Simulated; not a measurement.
# Run report: Mg₁₇PO₃₆, geometry relaxation (part 1 of 5)

Mg₁₇PO₃₆ (defect cell, 54 atoms in the cell), computed with DFT PBE, scalar-relativistic, plane waves, PAW, spin-polarised.

The structure derives from a Materials Project entry.

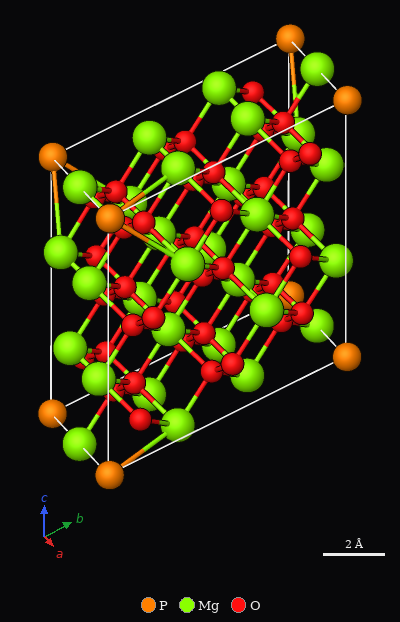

Figure 1. The structure as given in the input (ball-and-stick view of the cell of the calculation, seen slightly off an axis). An atom can appear more than once, as a periodic image.

The input:
```yaml
crystal:
  lattice:
    - [0.0, -3.706037, 6.987958]
    - [4.814283, 6.485565, 3.493979]
    - [-4.814283, 6.485565, 3.493979]
  atoms:
    - { symbol: P, position: [0.0010795269, 0.0063576605, -0.004146642], spin: 0.5 }
    - { symbol: Mg, position: [0.5, 0.0, 0.0] }
    - { symbol: Mg, position: [0.333333, 0.0, 0.333333] }
    - { symbol: Mg, position: [0.833333, 0.0, 0.333333] }
    - { symbol: Mg, position: [0.666667, 0.0, 0.666667] }
    - { symbol: Mg, position: [0.166667, 0.0, 0.666667] }
    - { symbol: Mg, position: [0.333333, 0.333333, 0.0] }
    - { symbol: Mg, position: [0.833333, 0.333333, 0.0] }
    - { symbol: Mg, position: [0.666666, 0.333333, 0.333333] }
    - { symbol: Mg, position: [0.166666, 0.333333, 0.333333] }
    - { symbol: Mg, position: [0.0, 0.333333, 0.666667] }
    - { symbol: Mg, position: [0.5, 0.333333, 0.666667] }
    - { symbol: Mg, position: [0.666667, 0.666667, 0.0] }
    - { symbol: Mg, position: [0.166667, 0.666667, 0.0] }
    - { symbol: Mg, position: [0.0, 0.666667, 0.333333] }
    - { symbol: Mg, position: [0.5, 0.666667, 0.333333] }
    - { symbol: Mg, position: [0.333334, 0.666667, 0.666667] }
    - { symbol: Mg, position: [0.833334, 0.666667, 0.666667] }
    - { symbol: O, position: [0.500251, 0.142929, 0.142929] }
    - { symbol: O, position: [-0.0066903891, 0.136884021, 0.1503612162], spin: 0.5 }
    - { symbol: O, position: [0.833584, 0.142929, 0.476262] }
    - { symbol: O, position: [0.333584, 0.142929, 0.476262] }
    - { symbol: O, position: [0.1662648938, 0.1408948298, 0.8164755104], spin: 0.5 }
    - { symbol: O, position: [0.6688397647, 0.1451442367, 0.8163079813] }
    - { symbol: O, position: [0.833584, 0.476262, 0.142929] }
    - { symbol: O, position: [0.333584, 0.476262, 0.142929] }
    - { symbol: O, position: [0.166917, 0.476262, 0.476262] }
    - { symbol: O, position: [0.666917, 0.476262, 0.476262] }
    - { symbol: O, position: [0.50025, 0.476262, 0.809595] }
    - { symbol: O, position: [0.00025, 0.476262, 0.809595] }
    - { symbol: O, position: [0.1652370399, 0.8090439053, 0.1437404836], spin: 0.5 }
    - { symbol: O, position: [0.6690207817, 0.8092009712, 0.1461891266] }
    - { symbol: O, position: [0.50025, 0.809595, 0.476262] }
    - { symbol: O, position: [0.00025, 0.809595, 0.476262] }
    - { symbol: O, position: [0.8301106464, 0.8074089573, 0.8091857693] }
    - { symbol: O, position: [0.333583, 0.809595, 0.809595] }
    - { symbol: O, position: [0.666417, 0.190405, 0.190405] }
    - { symbol: O, position: [0.1671924944, 0.1906215552, 0.1893938047] }
    - { symbol: O, position: [0.99975, 0.190405, 0.523738] }
    - { symbol: O, position: [0.49975, 0.190405, 0.523738] }
    - { symbol: O, position: [0.3360819763, 0.1912639752, 0.8562659491] }
    - { symbol: O, position: [0.8362498, 0.1883012699, 0.8568427982], spin: 0.5 }
    - { symbol: O, position: [0.99975, 0.523738, 0.190405] }
    - { symbol: O, position: [0.49975, 0.523738, 0.190405] }
    - { symbol: O, position: [0.333083, 0.523738, 0.523738] }
    - { symbol: O, position: [0.833083, 0.523738, 0.523738] }
    - { symbol: O, position: [0.666416, 0.523738, 0.857071] }
    - { symbol: O, position: [0.166416, 0.523738, 0.857071] }
    - { symbol: O, position: [0.3325312356, 0.8539050168, 0.1909384773] }
    - { symbol: O, position: [0.8298152638, 0.8574172797, 0.1931469274], spin: 0.5 }
    - { symbol: O, position: [0.666416, 0.857071, 0.523738] }
    - { symbol: O, position: [0.166416, 0.857071, 0.523738] }
    - { symbol: O, position: [1.0054303666, 0.8480890253, 0.8609092233], spin: 0.5 }
    - { symbol: O, position: [0.499749, 0.857071, 0.857071] }
magnetization:
  spin_polarized: true
basis:
  ecutwfc: 420
  fft_grid_basis: typed
kpoints:
  mp_grid: { grid: [2, 2, 2] }
hamiltonian:
  xc: pbe
  pseudopotentials: { kind: paw }
scf:
  occupations: { method: gaussian, width: 0.05 }
output:
  forces: true
  stress: false
  eigenvalues: false
  bader: false
  write_density: false
  volumetric_format: npy
  populations: true
relax:
  adjacent_minimum: "off"
  max_steps: 30
  f_tol: 0.05
```

Machine: 4 threads of Arm Neoverse V1, 24 GiB of memory available, shared host.

Run as:
```bash
dft run input.yaml --threads 4 --pin off --max-ram 10240MiB --backend cpu --events-out ev --progress --plain --runs-dir out
```

The program's output:
```
settings of this run that can trade accuracy for cost: output.eigenvalues: false. Do not mix this run's numbers with those of runs without the same settings; the input reference describes each key
Engine: dft, aarch64-unknown-linux-gnu
Pseudopotentials: kind: paw
Pseudopotential: P, paw, valence charge 5, recommended cutoff 420 eV (normal), P.paw
Pseudopotential: Mg, paw, valence charge 10, recommended cutoff 420 eV (normal), Mg.paw
Pseudopotential: O, paw, valence charge 6, recommended cutoff 420 eV (normal), O.paw
Functional definition: PBE
  parameter kappa = 0.804
  parameter beta = 0.06672455060314922
  exchange = pbe_x(kappa = kappa, mu = beta*pi^2/3)
  correlation = pbe_c(beta = beta)
Crystal: 54 atoms, lattice volume = 561.053 Å³
Basis set: ecut = 420 eV, 10943 PW (Γ), exchange–correlation on 108×120×120 points (8 copies of the dense FFT grid, shifted against one another)
Bands: 252, of which v1, the nominal top of the filled ones, is band 196 counted from 1 (195 counted from 0)
Symmetry: 1 space group operations
Space group: P1 (ITA 1), of the structure as read, at distance tolerance 8.2e-5 Å
Magnetic group: BNS 1.1 (UNI 1), of the structure as read, at distance tolerance 8.2e-5 Å
k-points: 8
Non-local potential: P, projectors of the file, l = 0: 2, l = 1: 2, l = 2: 2
Non-local potential: Mg, projectors of the file, l = 0: 3, l = 1: 2, l = 2: 1
Non-local potential: O, projectors of the file, l = 0: 2, l = 1: 2, l = 2: 1
PAW form: soft (Blöchl's): semilocal exchange-correlation on the pseudo side does not see the compensation charge
PAW one-centre angular grid: P, 110 points (default); XC on 64 Gauss nodes
PAW one-centre angular grid: Mg, 110 points (default); XC on 64 Gauss nodes
PAW one-centre angular grid: O, 110 points (default); XC on 64 Gauss nodes
Initial density: superposition of atomic densities (chi_scale 0.1, normalization cell, long waves kept (reshape's long-wave potential 0.26 eV rms))
Starting moments: Σ|m| = 3.5 μB on 7 of 54 sites
Initial wavefunctions: pseudopotential atomic-orbital guess
Functional: x = pbe(κ = 0.804, μ = 0.2195149727645171), c = pbe(β = 0.06672455060314922)
SCF iter   1: F=—  HF=-53903.493156 eV  |F-HF|=—  |Δ(HF+E_count)|=         —  Δρ=7.12e-2 (↑7.12e-2 ↓6.68e-2)  dr2=6.92e1  dr2_m=9.69e-1  M=0.180 μB ∫|m|=0.799 μB  β_m=0.30  ethr=3.10e-3  ⟨swp⟩=6.3  Hψ=15384  notcnv=0  defer=40
preconditioner: auto → Resta (q_TF=auto, 2.569 Å⁻¹)  ε∞=3.8  [insulator: Δε(μ)=0.076 eV  Ē_g=14.854 eV  σ=0.050 eV  W_gap=0.55  n_scr=166 (ndim 8)  ℏωp=25.0 eV  f_vac=0.000  D(μ)=4.82/eV (n_scr^D=20)  ε∞_Penn≈3.8]
spin=Collinear: Resta preconditioning applied to the charge; magnetization (m = ρ↑ − ρ↓) channel mixes plain (no charge-response kernel on spin).
SCF iter   2: F=—  HF=-53889.561391 eV  |F-HF|=—  |Δ(HF+E_count)|=    1.39e1  Δρ=4.82e-2 (↑4.82e-2 ↓4.73e-2)  dr2=3.13e1  dr2_m=5.38e-1  M=0.154 μB ∫|m|=0.604 μB  β_m=0.30  ethr=3.10e-3  ⟨swp⟩=2.4  Hψ=6698  notcnv=0  defer=806
preconditioner: auto → Kerker (q_TF=auto, 2.569 Å⁻¹)  [metal: Δε(μ)=0.007 eV  Ē_g=14.924 eV  σ=0.050 eV  W_gap=0.08  n_scr=166 (ndim 8)  ℏωp=25.0 eV  f_vac=0.000  D(μ)=4.16/eV (n_scr^D=16)]
spin=Collinear: Kerker preconditioning applied to the charge; magnetization (m = ρ↑ − ρ↓) channel mixes plain (no charge-response kernel on spin).
SCF iter   3: F=—  HF=-53879.429116 eV  |F-HF|=—  |Δ(HF+E_count)|=    1.01e1  Δρ=1.69e-2 (↑1.30e-2 ↓1.69e-2)  dr2=3.03e0  dr2_m=2.40e-1  M=0.664 μB ∫|m|=0.799 μB  β_m=0.30  ethr=3.10e-3  ⟨swp⟩=3.0  Hψ=7679  notcnv=0  defer=810
SCF iter   4: F=—  HF=-53879.036247 eV  |F-HF|=—  |Δ(HF+E_count)|=   3.93e-1  Δρ=8.25e-3 (↑8.09e-3 ↓8.25e-3)  dr2=9.94e-1  dr2_m=1.38e-1  M=0.635 μB ∫|m|=0.736 μB  β_m=0.30  ethr=7.75e-4  ⟨swp⟩=3.1  Hψ=5315  notcnv=0  defer=780
SCF iter   5: F=—  HF=-53879.001147 eV  |F-HF|=—  |Δ(HF+E_count)|=   3.51e-2  Δρ=5.79e-3 (↑5.79e-3 ↓5.01e-3)  dr2=3.88e-1  dr2_m=8.47e-2  M=0.522 μB ∫|m|=0.609 μB  β_m=0.30  ethr=2.54e-4  ⟨swp⟩=3.1  Hψ=3642  notcnv=0  defer=780
SCF iter   6: F=—  HF=-53879.041272 eV  |F-HF|=—  |Δ(HF+E_count)|=   4.01e-2  Δρ=4.12e-3 (↑4.12e-3 ↓3.76e-3)  dr2=9.40e-2  dr2_m=5.33e-2  M=0.434 μB ∫|m|=0.519 μB  β_m=0.30  ethr=9.91e-5  ⟨swp⟩=2.9  Hψ=4873  notcnv=0  defer=780
SCF iter   7: F=—  HF=-53879.067749 eV  |F-HF|=—  |Δ(HF+E_count)|=   2.65e-2  Δρ=2.88e-3 (↑2.79e-3 ↓2.88e-3)  dr2=3.55e-2  dr2_m=3.30e-2  M=0.386 μB ∫|m|=0.464 μB  β_m=0.30  ethr=2.40e-5  ⟨swp⟩=2.2  Hψ=4689  notcnv=0  defer=780
Mixer restart at iter 7: flushing history
spin-set hold released at iteration 7 (site moments contracting): the magnetisation degrees of freedom join the quasi-Newton model from the next iteration; the mixer history was flushed
SCF iter   8: F=—  HF=-53879.073661 eV  |F-HF|=—  |Δ(HF+E_count)|=   5.91e-3  Δρ=2.22e-3 (↑2.22e-3 ↓2.20e-3)  dr2=2.59e-2  dr2_m=2.04e-2  M=0.352 μB ∫|m|=0.424 μB  β_m=0.63  ethr=9.08e-6  ⟨swp⟩=1.2  Hψ=4123  notcnv=0  defer=780
SCF iter   9: F=—  HF=-53879.092527 eV  |F-HF|=—  |Δ(HF+E_count)|=   1.89e-2  Δρ=5.84e-4 (↑5.84e-4 ↓5.41e-4)  dr2=1.01e-2  dr2_m=6.25e-4  M=0.253 μB ∫|m|=0.307 μB  β_m=0.69  ethr=6.61e-6  ⟨swp⟩=2.8  Hψ=5592  notcnv=0  defer=777
SCF iter  10: F=—  HF=-53879.092867 eV  |F-HF|=—  |Δ(HF+E_count)|=   3.40e-4  Δρ=3.59e-4 (↑3.57e-4 ↓3.59e-4)  dr2=5.10e-3  dr2_m=2.25e-4  M=0.233 μB ∫|m|=0.295 μB  β_m=0.82  ethr=2.58e-6  ⟨swp⟩=2.0  Hψ=5822  notcnv=0  defer=780
SCF iter  11: F=—  HF=-53879.092952 eV  |F-HF|=—  |Δ(HF+E_count)|=   8.56e-5  Δρ=3.28e-4 (↑3.28e-4 ↓2.21e-4)  dr2=2.42e-3  dr2_m=6.55e-5  M=0.218 μB ∫|m|=0.297 μB  β_m=0.73  ethr=1.30e-6  ⟨swp⟩=2.0  Hψ=4996  notcnv=0  defer=780
SCF iter  12: F=—  HF=-53879.092644 eV  |F-HF|=—  |Δ(HF+E_count)|=   3.09e-4  Δρ=1.02e-4 (↑9.81e-5 ↓1.02e-4)  dr2=7.74e-4  dr2_m=2.58e-5  M=0.208 μB ∫|m|=0.303 μB  β_m=0.86  ethr=6.20e-7  ⟨swp⟩=2.1  Hψ=5202  notcnv=0  defer=780
SCF iter  13: F=—  HF=-53879.092513 eV  |F-HF|=—  |Δ(HF+E_count)|=   1.30e-4  Δρ=9.06e-5 (↑8.96e-5 ↓9.06e-5)  dr2=2.87e-4  dr2_m=6.07e-6  M=0.200 μB ∫|m|=0.308 μB  β_m=0.83  ethr=1.98e-7  ⟨swp⟩=2.3  Hψ=5298  notcnv=0  defer=780
SCF iter  14: F=—  HF=-53879.092492 eV  |F-HF|=—  |Δ(HF+E_count)|=   2.17e-5  Δρ=1.07e-4 (↑1.07e-4 ↓5.37e-5)  dr2=2.09e-4  dr2_m=6.08e-6  M=0.195 μB ∫|m|=0.306 μB  β_m=0.77  ethr=7.34e-8  ⟨swp⟩=2.3  Hψ=5358  notcnv=0  defer=780
SCF iter  15: F=—  HF=-53879.092481 eV  |F-HF|=—  |Δ(HF+E_count)|=   1.09e-5  Δρ=4.14e-5 (↑4.14e-5 ↓4.12e-5)  dr2=6.08e-5  dr2_m=1.33e-6  M=0.196 μB ∫|m|=0.305 μB  β_m=0.72  ethr=1.60e-8  ⟨swp⟩=3.0  Hψ=12519  notcnv=0
SCF iter  16: F=—  HF=-53879.092473 eV  |F-HF|=—  |Δ(HF+E_count)|=   7.26e-6  Δρ=2.43e-5 (↑2.43e-5 ↓1.73e-5)  dr2=1.41e-5  dr2_m=1.29e-6  M=0.195 μB ∫|m|=0.302 μB  β_m=0.83  ethr=1.55e-8  ⟨swp⟩=3.0  Hψ=9265  notcnv=0
SCF iter  17: F=—  HF=-53879.092474 eV  |F-HF|=—  |Δ(HF+E_count)|=   2.01e-7  Δρ=1.81e-5 (↑1.62e-5 ↓1.81e-5)  dr2=3.83e-6  dr2_m=6.89e-7  M=0.194 μB ∫|m|=0.299 μB  β_m=0.76  ethr=3.62e-9  ⟨swp⟩=3.0  Hψ=8841  notcnv=0
SCF iter  18: F=—  HF=-53879.092474 eV  |F-HF|=—  |Δ(HF+E_count)|=   5.35e-8  Δρ=1.35e-5 (↑1.35e-5 ↓6.37e-6)  dr2=1.07e-6  dr2_m=3.32e-7  M=0.194 μB ∫|m|=0.297 μB  β_m=0.77  ethr=9.80e-10  ⟨swp⟩=2.9  Hψ=7389  notcnv=0
SCF iter  19: F=-53879.092473 eV  HF=-53879.092474 eV  |F-HF|=1.07e-6  |Δ(HF+E_count)|=   2.57e-7  Δρ=8.91e-6 (↑8.91e-6 ↓8.74e-6)  dr2=1.38e-6  dr2_m=1.69e-7  M=0.194 μB ∫|m|=0.296 μB  ethr=2.74e-10  ⟨swp⟩=2.3  Hψ=6143  notcnv=0
SCF 1 converged in 19 iterations: F = -53879.092473 eV  dr2 = 1.38e-6
  greatest PAW one-centre occupation: 1.000 electrons in one spin orbital (limit 2), on the Mg atom at site 3 (counted from 0), in its partial waves of l = 0
relax step   1: F+E_penalty+E_count = -53879.09247276 eV  Δ(F+E_penalty+E_count) = +0.000e0 eV  max|allowed force component| = 1.491e0 eV/Å  Δτ_max = 0.0000 Å  (19 SCF iters, dr2 threshold 6.25e-5 eV, accepted)
Initial density: handed on by an earlier stage of this run
Starting moments: Σ|m| = 3.5 μB on 7 of 54 sites; this step starts from the density that it was given
Initial wavefunctions: those handed on with the density
iter 1 solved again at ethr=5.04e-5 eV; its pass at ethr=3.10e-3 eV (dr2=1.97e-1 eV) is discarded
SCF iter   1: F=—  HF=-53879.324815 eV  |F-HF|=—  |Δ(HF+E_count)|=         —  Δρ=5.53e-3 (↑5.44e-3 ↓5.53e-3)  dr2=1.99e-1  dr2_m=4.21e-3  M=0.226 μB ∫|m|=0.343 μB  β_m=0.30  ethr=5.04e-5  ⟨swp⟩=1.6  Hψ=11027  notcnv=0  defer=774
preconditioner: auto → Kerker (q_TF=auto, 2.569 Å⁻¹)  [metal: Δε(μ)=0.023 eV  Ē_g=15.029 eV  σ=0.050 eV  W_gap=0.26  n_scr=166 (ndim 8)  ℏωp=25.0 eV  f_vac=0.045  D(μ)=6.59/eV (n_scr^D=26)]
spin=Collinear: Kerker preconditioning applied to the charge; magnetization (m = ρ↑ − ρ↓) channel mixes plain (no charge-response kernel on spin).
SCF iter   2: F=—  HF=-53879.306592 eV  |F-HF|=—  |Δ(HF+E_count)|=   1.82e-2  Δρ=3.66e-3 (↑3.65e-3 ↓3.66e-3)  dr2=6.96e-2  dr2_m=2.84e-3  M=0.254 μB ∫|m|=0.367 μB  β_m=0.49  ethr=5.04e-5  ⟨swp⟩=2.0  Hψ=5400  notcnv=0  defer=774
SCF iter   3: F=—  HF=-53879.306475 eV  |F-HF|=—  |Δ(HF+E_count)|=   1.17e-4  Δρ=1.34e-3 (↑1.27e-3 ↓1.34e-3)  dr2=2.36e-2  dr2_m=3.32e-4  M=0.238 μB ∫|m|=0.369 μB  β_m=0.53  ethr=1.78e-5  ⟨swp⟩=2.0  Hψ=5330  notcnv=0  defer=774
SCF iter   4: F=—  HF=-53879.306365 eV  |F-HF|=—  |Δ(HF+E_count)|=   1.10e-4  Δρ=8.72e-4 (↑8.72e-4 ↓5.06e-4)  dr2=9.89e-3  dr2_m=6.87e-4  M=0.294 μB ∫|m|=0.417 μB  β_m=0.49  ethr=6.05e-6  ⟨swp⟩=2.0  Hψ=4572  notcnv=0  defer=780
SCF iter   5: F=—  HF=-53879.305903 eV  |F-HF|=—  |Δ(HF+E_count)|=   4.62e-4  Δρ=2.66e-4 (↑2.66e-4 ↓2.39e-4)  dr2=2.38e-3  dr2_m=7.38e-5  M=0.279 μB ∫|m|=0.413 μB  β_m=0.75  ethr=2.53e-6  ⟨swp⟩=1.9  Hψ=4449  notcnv=0  defer=780
SCF iter   6: F=—  HF=-53879.305804 eV  |F-HF|=—  |Δ(HF+E_count)|=   9.88e-5  Δρ=2.47e-4 (↑2.47e-4 ↓1.76e-4)  dr2=1.91e-3  dr2_m=3.02e-5  M=0.285 μB ∫|m|=0.430 μB  β_m=0.64  ethr=6.08e-7  ⟨swp⟩=2.1  Hψ=5041  notcnv=0  defer=780
SCF iter   7: F=—  HF=-53879.305623 eV  |F-HF|=—  |Δ(HF+E_count)|=   1.82e-4  Δρ=1.06e-4 (↑1.06e-4 ↓8.01e-5)  dr2=4.25e-4  dr2_m=1.08e-5  M=0.285 μB ∫|m|=0.435 μB  β_m=0.82  ethr=4.90e-7  ⟨swp⟩=2.0  Hψ=5059  notcnv=0  defer=780
SCF iter   8: F=—  HF=-53879.305558 eV  |F-HF|=—  |Δ(HF+E_count)|=   6.43e-5  Δρ=7.10e-5 (↑7.10e-5 ↓5.03e-5)  dr2=1.18e-4  dr2_m=6.13e-6  M=0.283 μB ∫|m|=0.439 μB  β_m=0.82  ethr=1.09e-7  ⟨swp⟩=2.6  Hψ=4955  notcnv=0  defer=780
iter 9 did not close the SCF: its close was put off for a magnetic moment that had not settled (scf_convergence_deferred on its scf_iter line)
SCF iter   9: F=-53879.305507 eV  HF=-53879.305544 eV  |F-HF|=3.62e-5  |Δ(HF+E_count)|=   1.47e-5  Δρ=5.26e-5 (↑5.26e-5 ↓3.62e-5)  dr2=4.90e-5  dr2_m=4.06e-6  M=0.281 μB ∫|m|=0.438 μB  β_m=0.90  ethr=2.56e-8  ⟨swp⟩=2.9  Hψ=12098  notcnv=0
iter 10 did not close the SCF: its close was put off for a magnetic moment that had not settled (scf_convergence_deferred on its scf_iter line)
SCF iter  10: F=-53879.305516 eV  HF=-53879.305543 eV  |F-HF|=2.62e-5  |Δ(HF+E_count)|=   1.09e-6  Δρ=4.14e-5 (↑4.14e-5 ↓3.16e-5)  dr2=3.19e-5  dr2_m=1.54e-6  M=0.279 μB ∫|m|=0.437 μB  β_m=0.80  ethr=1.25e-8  ⟨swp⟩=2.0  Hψ=10117  notcnv=0
SCF iter  11: F=-53879.305534 eV  HF=-53879.305539 eV  |F-HF|=5.45e-6  |Δ(HF+E_count)|=   3.47e-6  Δρ=1.65e-5 (↑1.65e-5 ↓1.50e-5)  dr2=7.21e-6  dr2_m=2.62e-7  M=0.278 μB ∫|m|=0.436 μB  ethr=8.15e-9  ⟨swp⟩=2.0  Hψ=9553  notcnv=0
WARN: the starting moments were not kept: 1 of 7 ended reversed and 3 kept their direction, counting a site from 0.1 of the cell's largest site moment. The largest reversed, site 22 (counted from 0, in the order of the report's site_moments_mub), started with +0.5 μB and closes at -6.4e-3 μB in its sphere. The net magnetisation is 2.7e-1 μB in size, at most 0.1 of the 3.5 μB that the starting moments add up to as vectors. The SCF closed on another magnetic arrangement than the starting moments describe; that does not show which of the two is lower. This SCF took its magnetisation from the state that an earlier stage of the run handed on, and the starting moments (crystal.atoms[].spin, magnetization.per_species, magnetization.initial_magnetization, or on a non-collinear deck that types none of these the spinor_matrix: blocks that start its atoms; where the total moment is fixed, keep their sum and leave initial_magnetization as it is) reach it only through that state. Under a hybrid functional, moments that its semilocal warm-up loses can be held through it (magnetization.spin_locking: {lock_spins: true, release_at_the_exchange_loop: true}, refused in a deck that types no crystal.atoms[].spin or magnetization.per_species, and beside md: or magnetic_configurations:, beside output.atomic_orbital_hamiltonian at one k-point under exchange of full range, and beside output.current_voltage). To try another start, change the starting moments or, where the run itself opened from a saved state (the deck's checkpoint.read, a session's seed or a resume), run it without that state.
SCF 2 converged in 11 iterations: F = -53879.305534 eV  dr2 = 7.21e-6
relax step   2: F+E_penalty+E_count = -53879.30553360 eV  Δ(F+E_penalty+E_count) = -2.131e-1 eV  max|allowed force component| = 1.260e0 eV/Å  Δτ_max = 0.0421 Å  (11 SCF iters, dr2 threshold 1.00e-4 eV, accepted)
[... from here on the SCF iterations and repeated set-up lines of each step are left out, up to the last step ...]
SCF 3 converged in 14 iterations: F = -53879.643306 eV  dr2 = 6.48e-6
relax step   3: F+E_penalty+E_count = -53879.64330556 eV  Δ(F+E_penalty+E_count) = -3.378e-1 eV  max|allowed force component| = 1.750e0 eV/Å  Δτ_max = 0.1139 Å  (14 SCF iters, dr2 threshold 9.92e-5 eV, accepted)
SCF 4 converged in 16 iterations: F = -53880.422716 eV  dr2 = 1.07e-6
relax step   4: F+E_penalty+E_count = -53880.42271622 eV  Δ(F+E_penalty+E_count) = -7.794e-1 eV  max|allowed force component| = 2.826e0 eV/Å  Δτ_max = 0.1943 Å  (16 SCF iters, dr2 threshold 1.00e-4 eV, accepted)
SCF 5 converged in 11 iterations: F = -53881.281863 eV  dr2 = 8.26e-6
```
